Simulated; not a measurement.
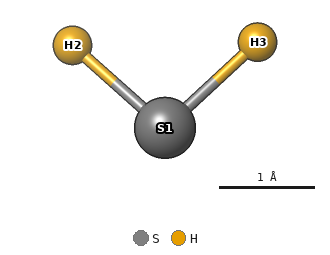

Fig. 1: The structure as given in the input (ball-and-stick view, seen at a tilt; atoms are numbered from 1 in the order of the input).

## Single-point calculation, with input and output: H2S

- system: H2S
- method: RKS PBE-D4/def2-TZVPPD

The geometry comes from this level: PBE0-D4/def2-TZVP.

Input file
```yaml
crystal:
  periodic: [false, false, false]
  atoms:
    - {symbol: S, position_ang: [0.701742, 0.174863, 1.813624]}
    - {symbol: H, position_ang: [-0.401887, -0.238265, 2.460986]}
    - {symbol: H, position_ang: [0.402671, 1.474493, 1.984720]}
basis:
  gaussian: {orbitals: "def2-TZVPPD.json"}
hamiltonian: {xc: pbe, dispersion: d4}
```

Run as:
```bash
dft run in.yaml --threads 2 --pin off --events-out ev --progress --plain --max-ram 5222MiB
```

Log
```
Functional definition: PBE
  name "PBE"
  cite "Perdew, Burke & Ernzerhof, Phys. Rev. Lett. 77, 3865 (1996) doi:10.1103/PhysRevLett.77.3865"
  parent pbe
  parameter kappa = 0.804
  parameter beta = 0.06672455060314922
  exchange = pbe_x(kappa = kappa, mu = beta*pi^2/3)
  correlation = pbe_c(beta = beta)
436 factors; their error is unknown
mean field evaluation 1: about -10862.8013 eV, gradient 1.6e1 eV
mean field evaluation 2: about -10862.7217 eV, gradient 1.9e1 eV
mean field evaluation 4: about -10863.5911 eV, gradient 9.5e-1 eV
mean field evaluation 8: about -10863.5816 eV, gradient 1.5e-3 eV
mean field -10863.58164833 eV, -399.2292619759 hartree, gradient 2.9e-5 eV, S^2 0.000000; 0 other end points of the search recorded, 0 dependent functions left out
reference -10863.58169815 eV, -399.2292638069 hartree; 9, 9 occupied and 76, 76 virtual orbitals, 436 factors
Total energy: -10863.59673103 eV, -399.2298162550 hartree
```

Summary

```csv
quantity,value
outcome,converged
total energy,−10863.5967 eV
mean-field energy,−10863.5817 eV
dispersion energy,−0.0150 eV
SCF solution under orbital rotations,stable
hardware,"2 threads of AMD EPYC, 163 GiB of memory available, shared host"
peak memory,0.39 GiB
```

Run time: the PBE-D4/def2-TZVPPD run behind this (3 atoms in its input) took 0.2 s on 2 threads of AMD EPYC 9R45. The machine was shared, so the time is rough. The program was a development build.
